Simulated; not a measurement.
The structure in question:

```cif
data_structure
_symmetry_space_group_name_H-M 'R -3 m :H'
_symmetry_Int_Tables_number 166
_cell_length_a 4.3850
_cell_length_b 4.3850
_cell_length_c 21.9000
_cell_angle_alpha 90.000
_cell_angle_beta 90.000
_cell_angle_gamma 120.000
_cell_volume 364.68
loop_
_atom_site_label
_atom_site_type_symbol
_atom_site_symmetry_multiplicity
_atom_site_Wyckoff_symbol
_atom_site_fract_x
_atom_site_fract_y
_atom_site_fract_z
_atom_site_occupancy
Eu1 Eu 6 c 0.00000 0.00000 0.23728 1
P1 P 3 b 0.33333 0.66667 0.16667 1
Br1 Br 3 a 0.00000 0.00000 0.00000 1
```

Q: Characterise the structure given above.

A: The structure is one of Eu2PBr. Space group R-3m (No. 166), lattice rhombohedral (trigonal R). The cell has 12 atoms, namely 6 Eu, 3 P, 3 Br. The Eu atoms are each bonded to three P and three Br in a distorted octahedral arrangement (2.97 Å to P, 3.29 Å to Br). Each P atom is coordinated by six Eu in a distorted octahedral arrangement at 2.97 Å. Br is coordinated by six Eu in a distorted octahedral arrangement at 3.29 Å. The bonds build a three-dimensional framework.

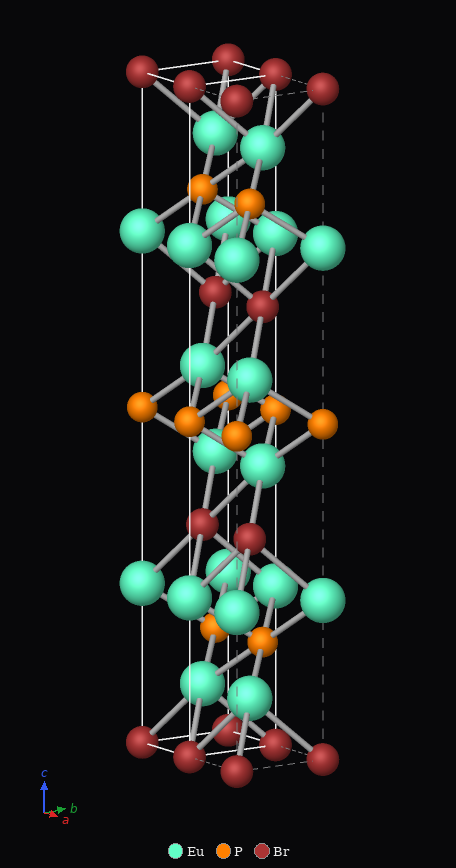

Shown here is a ball-and-stick view of the crystal, taken slightly off an axis. The structure is repeated 2×1×1 times; solid lines mark one conventional unit cell. Colours: europium green, phosphorus orange, bromine brown.

Starting structure: a structure as deposited in the Crystallography Open Database. Earlier steps of the study, as a rule a relaxation of our own, may have changed the cell and positions, so they can lie some per cent off the listed ones. It was set up as input for a calculation with the program.

Run time: a run of the calculation behind this (4 atoms in its input) was stopped at its time limit after 38 min of wall time on 2 threads of AMD EPYC 7R32 (Zen 2), with a peak memory of 1.8 GiB. Launch command: `dft run input.yaml --threads 2 --pin off --max-ram 6144MiB --backend cpu --events-out ev --progress --plain --runs-dir out`. The host was shared, and the program was a development build.
